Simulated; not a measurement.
# Match the bands to the compounds

ZnS and CdS in one structure type (P6₃mc), both computed with PBE. They differ in one element alone, Zn and Cd, which stand in one column of the periodic table. Each panel has its zero at its own valence-band top.

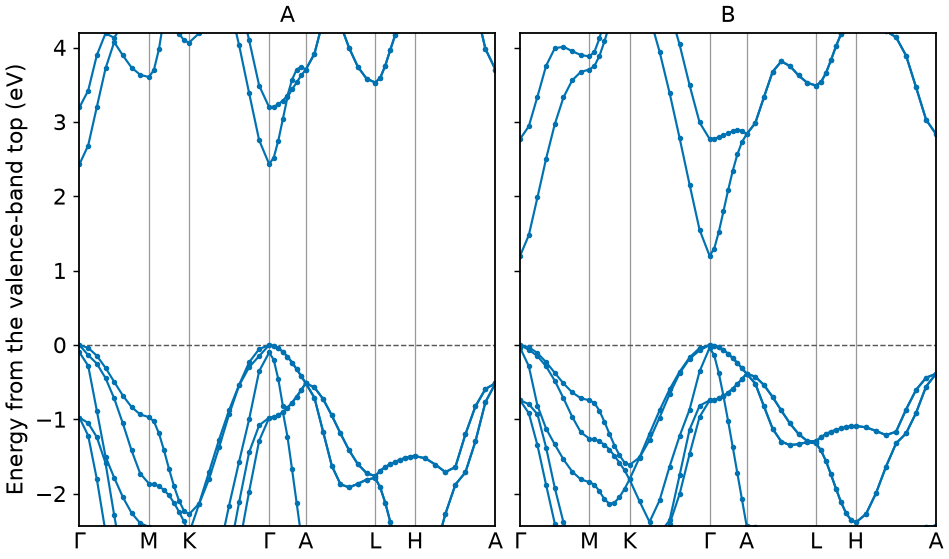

**Which panel shows which compound? The gap falls down the column in these runs.**

A is ZnS and B is CdS.

| compound | a (Å) | gap on the path (eV) | kind | valence top | conduction bottom |
| --- | --- | --- | --- | --- | --- |
| ZnS | 3.74 | 2.43 | direct | Γ | Γ |
| CdS | 4.15 | 1.20 | direct | Γ | Γ |

Both gaps are direct on this path. Spin–orbit coupling is left out, which matters most for the heaviest of them.

Measured cost of the runs behind these results (PBE, 4 atoms), on shared hosts:

| run | formula | k-mesh | cutoff | dense mesh | hardware | wall time |
| --- | --- | --- | --- | --- | --- | --- |
| SCF | ZnS | 9×9×6 | 1080 eV | – | 2 threads of Intel Xeon at 2.60GHz (Ice Lake) | 15 s |
| SCF, dense-mesh levels and bands, from a saved state | ZnS | 9×9×6 | 1080 eV | 18×18×10 | 2 threads of Intel Xeon at 2.60GHz (Ice Lake) | 71 s |
| relaxation of atoms | CdS | 9×9×4 | 420 eV | – | 2 threads of Intel Xeon Platinum 8488C (Sapphire Rapids) | 11 s |
| SCF, dense-mesh levels and bands, from a saved state | CdS | 9×9×4 | 420 eV | 18×18×10 | 2 threads of Intel Xeon Platinum 8488C (Sapphire Rapids) | 23 s |
